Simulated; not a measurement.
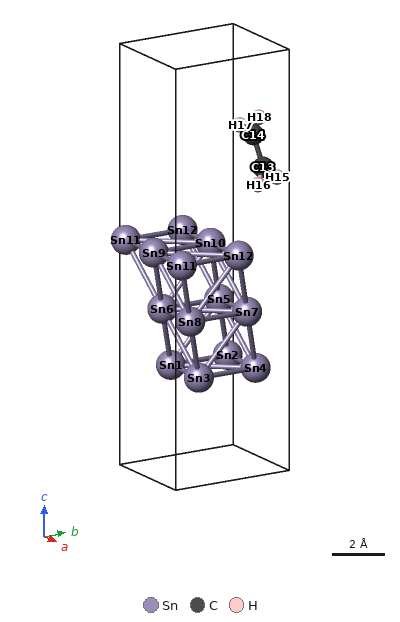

Figure 1. The structure as given in the input (ball-and-stick view of the cell of the calculation, with the vacuum cut short, seen slightly off an axis; atoms are numbered from 1 in the order of the input). An atom can appear more than once, as a periodic image.

**Run report: Sn$_{6}$H$_{2}$C, geometry relaxation (part 1 of 3)**

- system: Sn$_{6}$H$_{2}$C (slab, 18 atoms in the cell)
- method: DFT PBE, scalar-relativistic, plane waves, PAW, no spin polarisation

The structure derives from an entry of the Crystallography Open Database. The input holds or restrains some coordinates. Forces given for the steps count only the free coordinates. It belongs to a series of runs on one base structure; here: 1 C2H4 a cell, tilted, over a hollow Sn-Sn-Sn site. Figures and captions count atoms from 1; the log counts them from 0 in places.

**Output**
```
Engine: dft, x86_64-unknown-linux-gnu
Pseudopotentials: kind: paw
Pseudopotential: Sn, paw, valence charge 14, recommended cutoff 420 eV (normal), Sn.paw
Pseudopotential: C, paw, valence charge 4, recommended cutoff 420 eV (normal), C.paw
Pseudopotential: H, paw, valence charge 1, recommended cutoff 420 eV (normal), H.paw
Functional definition: PBE
  parameter kappa = 0.804
  parameter beta = 0.06672455060314922
  exchange = pbe_x(kappa = kappa, mu = beta*pi^2/3)
  correlation = pbe_c(beta = beta)
Crystal: 18 atoms, lattice volume = 1042.861 Å³
Basis set: ecut = 420 eV, 20431 PW (Γ), exchange–correlation on 96×96×360 points (8 copies of the dense FFT grid, shifted against one another)
Bands: 108, of which v1, the nominal top of the filled ones, is band 90 counted from 1 (89 counted from 0)
Symmetry: 1 space group operations
Space group: P1 (ITA 1), of the structure as read, at distance tolerance 1.0e-4 Å
k-points: 5 of 9 (time reversal used)
Non-local potential: Sn, projectors of the file, l = 0: 2, l = 1: 2, l = 2: 2, l = 3: 2
Non-local potential: C, projectors of the file, l = 0: 2, l = 1: 2, l = 2: 1
Non-local potential: H, projectors of the file, l = 0: 2, l = 1: 1
PAW form: soft (Blöchl's): semilocal exchange-correlation on the pseudo side does not see the compensation charge
PAW one-centre angular grid: Sn, 590 points (default); XC on 64 Gauss nodes
PAW one-centre angular grid: C, 110 points (default); XC on 64 Gauss nodes
PAW one-centre angular grid: H, 110 points (default); XC on 64 Gauss nodes
Initial density: superposition of atomic densities (neutral atoms: chi_scale 0, normalization atom), corrected by the library's trained network
Initial wavefunctions: pseudopotential atomic-orbital guess
Functional: x = pbe(κ = 0.804, μ = 0.2195149727645171), c = pbe(β = 0.06672455060314922)
SCF iter   1: F=—  HF=-72853.248332 eV  |F-HF|=—  |Δ(HF+E_count)|=         —  Δρ=1.76e-3  dr2=2.03e-1  ethr=1.77e-3  p=-0.004 e·Å  D=-7.15e-4 V/Å  ΔV_dip=0.02 eV  dr2_dipole=6.63e-4  V_vac-E_F(+/−)=4.14/4.13 eV  ⟨swp⟩=9.4  Hψ=2286  notcnv=0
efield: sawtooth ramp at fractional position 0.9728 (placed from the atoms, in the widest stretch of the axis that holds none; the zero of the levels goes with the place), width 0.0400; the density the first Hamiltonian is built on has a dipole p = -0.004 e·Å; the dipole correction subtracts the counter field D = -7.15e-4 V/Å, which shifts the + side's vacuum level by +0.02 eV against the − side's; the planar-averaged density in the ramp window peaks in size at 3.3e-5 e/Å³
preconditioner: auto → LDOS  [insulator: Δε(μ)=0.430 eV  Ē_g=18.293 eV  σ=0.100 eV  W_gap=0.52  n_scr=148 (ndim 8)  ℏωp=15.4 eV  f_vac=0.600  D(μ)=6.57/eV (n_scr^D=12)  ε∞_Penn≈1.7  β→1.0]
SCF iter   2: F=—  HF=-72853.225521 eV  |F-HF|=—  |Δ(HF+E_count)|=   2.28e-2  Δρ=1.34e-3  dr2=9.70e-2  ethr=1.13e-4  p=0.164 e·Å  D=2.84e-2 V/Å  ΔV_dip=-0.74 eV  dr2_dipole=2.33e-2  V_vac-E_F(+/−)=2.91/3.65 eV  ⟨swp⟩=3.0  Hψ=1165  notcnv=0  defer=52
SCF iter   3: F=—  HF=-72853.209945 eV  |F-HF|=—  |Δ(HF+E_count)|=   1.56e-2  Δρ=9.72e-4  dr2=2.69e-2  ethr=5.39e-5  p=0.056 e·Å  D=9.72e-3 V/Å  ΔV_dip=-0.25 eV  dr2_dipole=5.37e-3  V_vac-E_F(+/−)=3.50/3.75 eV  ⟨swp⟩=2.0  Hψ=909  notcnv=0  defer=39
SCF iter   4: F=—  HF=-72853.205673 eV  |F-HF|=—  |Δ(HF+E_count)|=   4.27e-3  Δρ=4.08e-4  dr2=3.15e-3  ethr=1.49e-5  p=0.084 e·Å  D=1.46e-2 V/Å  ΔV_dip=-0.38 eV  dr2_dipole=5.50e-9  V_vac-E_F(+/−)=3.38/3.75 eV  ⟨swp⟩=2.0  Hψ=672  notcnv=0  defer=35
SCF iter   5: F=—  HF=-72853.205109 eV  |F-HF|=—  |Δ(HF+E_count)|=   5.63e-4  Δρ=1.01e-4  dr2=2.08e-4  ethr=1.75e-6  p=0.086 e·Å  D=1.49e-2 V/Å  ΔV_dip=-0.39 eV  dr2_dipole=1.71e-5  V_vac-E_F(+/−)=3.36/3.74 eV  ⟨swp⟩=2.0  Hψ=667  notcnv=0  defer=39
SCF iter   6: F=-72853.205119 eV  HF=-72853.205110 eV  |F-HF|=9.02e-6  |Δ(HF+E_count)|=   9.12e-7  Δρ=4.20e-5  dr2=1.98e-5  ethr=2.22e-8  p=0.087 e·Å  D=1.51e-2 V/Å  ΔV_dip=-0.39 eV  dr2_dipole=5.55e-7  V_vac-E_F(+/−)=3.35/3.74 eV  ⟨swp⟩=21.8  Hψ=5647  notcnv=0
SCF 1 converged in 6 iterations: F = -72853.205119 eV  dr2 = 1.98e-5
  greatest PAW one-centre occupation: 0.992 electrons in one spin orbital (limit 2), on the Sn atom at site 8 (counted from 0), in its partial waves of l = 2
relax step   1: F+E_penalty+E_count = -72853.20511928 eV  Δ(F+E_penalty+E_count) = +0.000e0 eV  max|allowed force component| = 1.077e0 eV/Å  Δτ_max = 0.0000 Å  (6 SCF iters, dr2 threshold 4.00e-5 eV, accepted)
Initial density: handed on by an earlier stage of this run
Initial wavefunctions: those handed on with the density
iter 1 solved again at ethr=3.47e-4 eV; its pass at ethr=3.10e-3 eV (dr2=6.24e-1 eV) is discarded
SCF iter   1: F=—  HF=-72853.617747 eV  |F-HF|=—  |Δ(HF+E_count)|=         —  Δρ=1.09e-2  dr2=6.27e-1  ethr=3.47e-4  p=0.087 e·Å  D=1.51e-2 V/Å  ΔV_dip=-0.39 eV  dr2_dipole=3.90e-3  V_vac-E_F(+/−)=3.42/3.82 eV  ⟨swp⟩=1.0  Hψ=1844  notcnv=0  defer=41
efield: sawtooth ramp at fractional position 0.9728 (handed on by an earlier solve), width 0.0400; the density the first Hamiltonian is built on has a dipole p = 0.087 e·Å; the dipole correction subtracts the counter field D = 1.51e-2 V/Å, which shifts the + side's vacuum level by -0.39 eV against the − side's; the planar-averaged density in the ramp window peaks in size at 2.1e-7 e/Å³
preconditioner: auto → LDOS  [metal: Δε(μ)=0.041 eV  Ē_g=18.234 eV  σ=0.100 eV  W_gap=0.22  n_scr=148 (ndim 8)  ℏωp=15.4 eV  f_vac=0.602  D(μ)=6.47/eV (n_scr^D=12)  β→1.0]
SCF iter   2: F=—  HF=-72853.708536 eV  |F-HF|=—  |Δ(HF+E_count)|=   9.08e-2  Δρ=6.56e-3  dr2=8.30e-1  ethr=3.47e-4  p=-0.149 e·Å  D=-2.58e-2 V/Å  ΔV_dip=0.67 eV  dr2_dipole=5.22e-2  V_vac-E_F(+/−)=4.52/3.85 eV  ⟨swp⟩=3.0  Hψ=819  notcnv=0  defer=41
SCF iter   3: F=—  HF=-72853.555855 eV  |F-HF|=—  |Δ(HF+E_count)|=   1.53e-1  Δρ=4.48e-3  dr2=3.08e-1  ethr=3.47e-4  p=0.097 e·Å  D=1.69e-2 V/Å  ΔV_dip=-0.44 eV  dr2_dipole=1.04e-2  V_vac-E_F(+/−)=3.41/3.84 eV  ⟨swp⟩=3.0  Hψ=791  notcnv=0  defer=47
SCF iter   4: F=—  HF=-72853.492059 eV  |F-HF|=—  |Δ(HF+E_count)|=   6.38e-2  Δρ=1.01e-3  dr2=1.55e-2  ethr=1.71e-4  p=0.061 e·Å  D=1.05e-2 V/Å  ΔV_dip=-0.27 eV  dr2_dipole=7.90e-4  V_vac-E_F(+/−)=3.56/3.83 eV  ⟨swp⟩=2.0  Hψ=637  notcnv=0  defer=47
SCF iter   5: F=—  HF=-72853.488512 eV  |F-HF|=—  |Δ(HF+E_count)|=   3.55e-3  Δρ=2.15e-4  dr2=6.98e-4  ethr=8.59e-6  p=0.042 e·Å  D=7.32e-3 V/Å  ΔV_dip=-0.19 eV  dr2_dipole=4.66e-6  V_vac-E_F(+/−)=3.65/3.83 eV  ⟨swp⟩=2.0  Hψ=665  notcnv=0  defer=47
SCF iter   6: F=—  HF=-72853.488401 eV  |F-HF|=—  |Δ(HF+E_count)|=   1.11e-4  Δρ=3.49e-5  dr2=2.42e-5  ethr=3.88e-7  p=0.042 e·Å  D=7.25e-3 V/Å  ΔV_dip=-0.19 eV  dr2_dipole=5.70e-6  V_vac-E_F(+/−)=3.65/3.84 eV  ⟨swp⟩=2.0  Hψ=669  notcnv=0  defer=47
SCF iter   7: F=-72853.488396 eV  HF=-72853.488402 eV  |F-HF|=5.45e-6  |Δ(HF+E_count)|=   7.13e-7  Δρ=1.25e-5  dr2=6.29e-6  ethr=1.34e-8  p=0.041 e·Å  D=7.13e-3 V/Å  ΔV_dip=-0.18 eV  dr2_dipole=1.49e-6  V_vac-E_F(+/−)=3.65/3.83 eV  ⟨swp⟩=23.2  Hψ=5832  notcnv=0
SCF 2 converged in 7 iterations: F = -72853.488396 eV  dr2 = 6.29e-6
  Residual-converged pass: ⟨swp⟩=1.0  Hψ=560  notcnv=0  max |occ|·‖R‖ = 7.1e-9 eV (tolerance 1.0e-8 eV)  dr2=6.29e-6  dr2_onsite=7.39e-8  max |Δocc| = 6.0e-14
  greatest PAW one-centre occupation: 0.991 electrons in one spin orbital (limit 2), on the Sn atom at site 4 (counted from 0), in its partial waves of l = 2
relax step   2: F+E_penalty+E_count = -72853.48839613 eV  Δ(F+E_penalty+E_count) = -2.833e-1 eV  max|allowed force component| = 4.218e-1 eV/Å  Δτ_max = 0.1945 Å  (7 SCF iters, dr2 threshold 7.25e-5 eV, accepted)
[... from here on the SCF iterations and repeated set-up lines of each step are left out, up to the last step ...]
SCF 3 converged in 7 iterations: F = -72853.572956 eV  dr2 = 8.96e-7
relax step   3: F+E_penalty+E_count = -72853.57295562 eV  Δ(F+E_penalty+E_count) = -8.456e-2 eV  max|allowed force component| = 4.577e-1 eV/Å  Δτ_max = 0.1949 Å  (7 SCF iters, dr2 threshold 1.11e-5 eV, accepted)
SCF 4 converged in 7 iterations: F = -72853.649945 eV  dr2 = 1.88e-6
relax step   4: F+E_penalty+E_count = -72853.64994484 eV  Δ(F+E_penalty+E_count) = -7.699e-2 eV  max|allowed force component| = 2.012e-1 eV/Å  Δτ_max = 0.2000 Å  (7 SCF iters, dr2 threshold 3.21e-5 eV, accepted)
SCF 5 converged in 7 iterations: F = -72853.697020 eV  dr2 = 8.40e-7
relax step   5: F+E_penalty+E_count = -72853.69702044 eV  Δ(F+E_penalty+E_count) = -4.708e-2 eV  max|allowed force component| = 1.267e-1 eV/Å  Δτ_max = 0.2000 Å  (7 SCF iters, dr2 threshold 7.83e-6 eV, accepted)
SCF 6 converged in 7 iterations: F = -72853.719853 eV  dr2 = 8.89e-7
relax step   6: F+E_penalty+E_count = -72853.71985336 eV  Δ(F+E_penalty+E_count) = -2.283e-2 eV  max|allowed force component| = 3.355e-1 eV/Å  Δτ_max = 0.2000 Å  (7 SCF iters, dr2 threshold 3.10e-6 eV, accepted)
SCF 7 converged in 6 iterations: F = -72853.734509 eV  dr2 = 5.63e-6
relax step   7: F+E_penalty+E_count = -72853.73450920 eV  Δ(F+E_penalty+E_count) = -1.466e-2 eV  max|allowed force component| = 1.462e-1 eV/Å  Δτ_max = 0.1950 Å  (6 SCF iters, dr2 threshold 4.46e-5 eV, accepted)
SCF 8 converged in 7 iterations: F = -72853.742180 eV  dr2 = 2.10e-7
relax step   8: F+E_penalty+E_count = -72853.74217983 eV  Δ(F+E_penalty+E_count) = -7.671e-3 eV  max|allowed force component| = 2.880e-1 eV/Å  Δτ_max = 0.1949 Å  (7 SCF iters, dr2 threshold 4.06e-6 eV, accepted)
SCF 9 converged in 6 iterations: F = -72853.746151 eV  dr2 = 4.46e-6
relax step   9: F+E_penalty+E_count = -72853.74615057 eV  Δ(F+E_penalty+E_count) = -3.971e-3 eV  max|allowed force component| = 1.229e-1 eV/Å  Δτ_max = 0.1866 Å  (6 SCF iters, dr2 threshold 1.58e-5 eV, accepted)
SCF 10 converged in 8 iterations: F = -72853.747432 eV  dr2 = 6.08e-9
relax step  10: F+E_penalty+E_count = -72853.74743207 eV  Δ(F+E_penalty+E_count) = -1.282e-3 eV  max|allowed force component| = 9.306e-2 eV/Å  Δτ_max = 0.0741 Å  (8 SCF iters, dr2 threshold 2.75e-6 eV, accepted)
SCF 11 converged in 9 iterations: F = -72853.748960 eV  dr2 = 2.78e-10
relax step  11: F+E_penalty+E_count = -72853.74895966 eV  Δ(F+E_penalty+E_count) = -1.528e-3 eV  max|allowed force component| = 5.404e-2 eV/Å  Δτ_max = 0.0932 Å  (9 SCF iters, accepted)
SCF 12 converged in 7 iterations: F = -72853.749496 eV  dr2 = 8.16e-8
relax step  12: F+E_penalty+E_count = -72853.74949610 eV  Δ(F+E_penalty+E_count) = -5.364e-4 eV  max|allowed force component| = 2.447e-2 eV/Å  Δτ_max = 0.0465 Å  (7 SCF iters, accepted)
SCF 13 converged in 7 iterations: F = -72853.749929 eV  dr2 = 3.93e-8
relax step  13: F+E_penalty+E_count = -72853.74992907 eV  Δ(F+E_penalty+E_count) = -4.330e-4 eV  max|allowed force component| = 3.302e-2 eV/Å  Δτ_max = 0.0759 Å  (7 SCF iters, accepted)
SCF 14 converged in 9 iterations: F = -72853.750111 eV  dr2 = 2.92e-10
relax step  14: F+E_penalty+E_count = -72853.75011126 eV  Δ(F+E_penalty+E_count) = -1.822e-4 eV  max|allowed force component| = 8.390e-2 eV/Å  Δτ_max = 0.1192 Å  (9 SCF iters, accepted)
SCF 15 converged in 5 iterations: F = -72853.750491 eV  dr2 = 7.02e-7
relax step  15: F+E_penalty+E_count = -72853.75049129 eV  Δ(F+E_penalty+E_count) = -3.800e-4 eV  max|allowed force component| = 1.555e-2 eV/Å  Δτ_max = 0.0117 Å  (5 SCF iters, dr2 threshold 7.04e-6 eV, accepted)
SCF 16 converged in 4 iterations: F = -72853.750492 eV  dr2 = 3.33e-9
relax step  16: F+E_penalty+E_count = -72853.75049162 eV  Δ(F+E_penalty+E_count) = -3.245e-7 eV  max|allowed force component| = 1.525e-2 eV/Å  Δτ_max = 0.0000 Å  (4 SCF iters, accepted)
SCF iter   1: F=—  HF=-72853.757183 eV  |F-HF|=—  |Δ(HF+E_count)|=         —  Δρ=2.16e-3  dr2=2.54e-2  ethr=1.58e-4  p=0.008 e·Å  D=1.34e-3 V/Å  ΔV_dip=-0.03 eV  dr2_dipole=4.26e-5  V_vac-E_F(+/−)=3.67/3.70 eV  ⟨swp⟩=2.4  Hψ=821  notcnv=0  defer=39
efield: sawtooth ramp at fractional position 0.9728 (handed on by an earlier solve), width 0.0400; the density the first Hamiltonian is built on has a dipole p = 0.008 e·Å; the dipole correction subtracts the counter field D = 1.34e-3 V/Å, which shifts the + side's vacuum level by -0.03 eV against the − side's; the planar-averaged density in the ramp window peaks in size at 6.6e-7 e/Å³
SCF iter   2: F=—  HF=-72853.755029 eV  |F-HF|=—  |Δ(HF+E_count)|=   2.15e-3  Δρ=7.92e-4  dr2=1.02e-2  ethr=1.41e-5  p=0.030 e·Å  D=5.16e-3 V/Å  ΔV_dip=-0.13 eV  dr2_dipole=2.19e-4  V_vac-E_F(+/−)=3.57/3.70 eV  ⟨swp⟩=3.0  Hψ=807  notcnv=0  defer=37
SCF iter   3: F=—  HF=-72853.751066 eV  |F-HF|=—  |Δ(HF+E_count)|=   3.96e-3  Δρ=2.37e-4  dr2=8.67e-4  ethr=5.67e-6  p=0.002 e·Å  D=3.17e-4 V/Å  ΔV_dip=-0.01 eV  dr2_dipole=2.55e-5  V_vac-E_F(+/−)=3.69/3.70 eV  ⟨swp⟩=3.0  Hψ=688  notcnv=0  defer=37
SCF iter   4: F=—  HF=-72853.750966 eV  |F-HF|=—  |Δ(HF+E_count)|=   1.00e-4  Δρ=1.97e-4  dr2=5.82e-4  ethr=4.81e-7  p=0.009 e·Å  D=1.49e-3 V/Å  ΔV_dip=-0.04 eV  dr2_dipole=3.53e-6  V_vac-E_F(+/−)=3.66/3.70 eV  ⟨swp⟩=3.0  Hψ=684  notcnv=0  defer=37
SCF iter   5: F=—  HF=-72853.750841 eV  |F-HF|=—  |Δ(HF+E_count)|=   1.24e-4  Δρ=5.37e-5  dr2=4.26e-5  ethr=3.23e-7  p=0.008 e·Å  D=1.42e-3 V/Å  ΔV_dip=-0.04 eV  dr2_dipole=5.81e-7  V_vac-E_F(+/−)=3.67/3.70 eV  ⟨swp⟩=2.0  Hψ=589  notcnv=0  defer=37
SCF iter   6: F=—  HF=-72853.750747 eV  |F-HF|=—  |Δ(HF+E_count)|=   9.41e-5  Δρ=1.07e-5  dr2=1.58e-6  ethr=2.37e-8  p=0.008 e·Å  D=1.35e-3 V/Å  ΔV_dip=-0.04 eV  dr2_dipole=8.21e-9  V_vac-E_F(+/−)=3.67/3.70 eV  ⟨swp⟩=2.0  Hψ=607  notcnv=0  defer=37
iter 7 did not close the SCF: its close was put off until two iterations running show no level that it waits for move by more than its bar (scf_convergence_deferred on its scf_iter line)
SCF iter   7: F=-72853.750747 eV  HF=-72853.750747 eV  |F-HF|=2.42e-8  |Δ(HF+E_count)|=   3.09e-7  Δρ=1.52e-6  dr2=3.56e-8  ethr=5.56e-11  p=0.008 e·Å  D=1.35e-3 V/Å  ΔV_dip=-0.03 eV  dr2_dipole=2.93e-9  V_vac-E_F(+/−)=3.67/3.70 eV  ⟨swp⟩=16.4  Hψ=4410  notcnv=0
iter 8 did not close the SCF: its close was put off until two iterations running show no level that it waits for move by more than its bar (scf_convergence_deferred on its scf_iter line)
SCF iter   8: F=-72853.750747 eV  HF=-72853.750747 eV  |F-HF|=2.91e-11  |Δ(HF+E_count)|=  9.46e-10  Δρ=2.31e-7  dr2=8.92e-10  ethr=1.98e-11  p=0.008 e·Å  D=1.34e-3 V/Å  ΔV_dip=-0.03 eV  dr2_dipole=6.85e-11  V_vac-E_F(+/−)=3.67/3.70 eV  ⟨swp⟩=8.6  Hψ=3379  notcnv=0
SCF iter   9: F=-72853.750747 eV  HF=-72853.750747 eV  |F-HF|=4.37e-11  |Δ(HF+E_count)|=  4.22e-10  Δρ=7.24e-8  dr2=1.40e-10  ethr=1.00e-12  p=0.008 e·Å  D=1.34e-3 V/Å  ΔV_dip=-0.03 eV  dr2_dipole=4.21e-11  V_vac-E_F(+/−)=3.67/3.70 eV  ⟨swp⟩=6.6  Hψ=3000  notcnv=0
SCF 17 converged in 9 iterations: F = -72853.750747 eV  dr2 = 1.40e-10
relax step  17: F+E_penalty+E_count = -72853.75074701 eV  Δ(F+E_penalty+E_count) = -2.554e-4 eV  max|allowed force component| = 1.549e-2 eV/Å  Δτ_max = 0.0637 Å  (9 SCF iters, accepted)
```

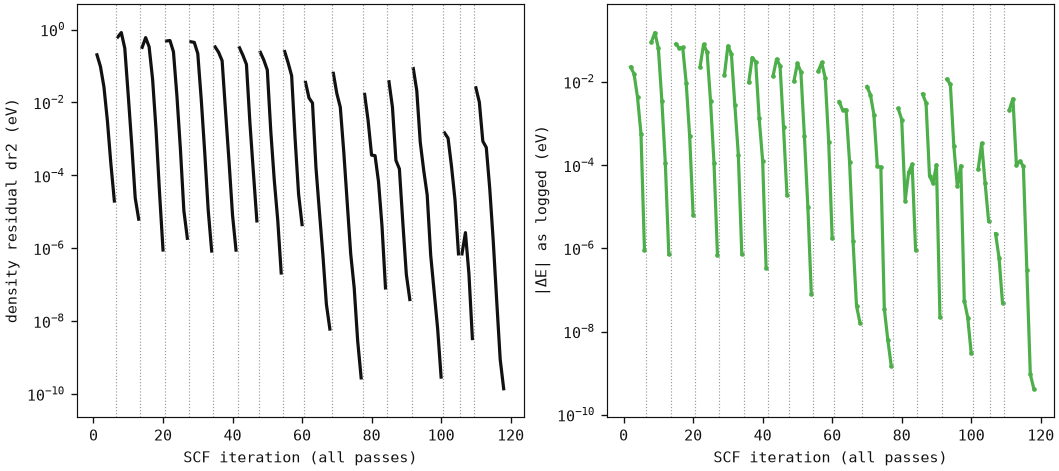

Figure 2. Convergence of the self-consistent field: density residual dr2 and size of the energy change against the SCF iteration. The dotted lines part the SCF passes of the relaxation: geometry steps, rejected trials and re-solves on a re-selected basis. The 17 passes take 4 to 9 iterations each, 118 in all.

The PBE relaxation behind this (18 atoms in its input) took 4.8 min on 4 threads of Intel Xeon Platinum 8259CL (Skylake/Cascade Lake), with a peak memory of 2.5 GiB. Launch command: `dft run input.yaml --threads 4 --pin off --max-ram 10240MiB --backend cpu --events-out ev --progress --plain --runs-dir out`. The host was shared, so the time is rough. The program was a development build.
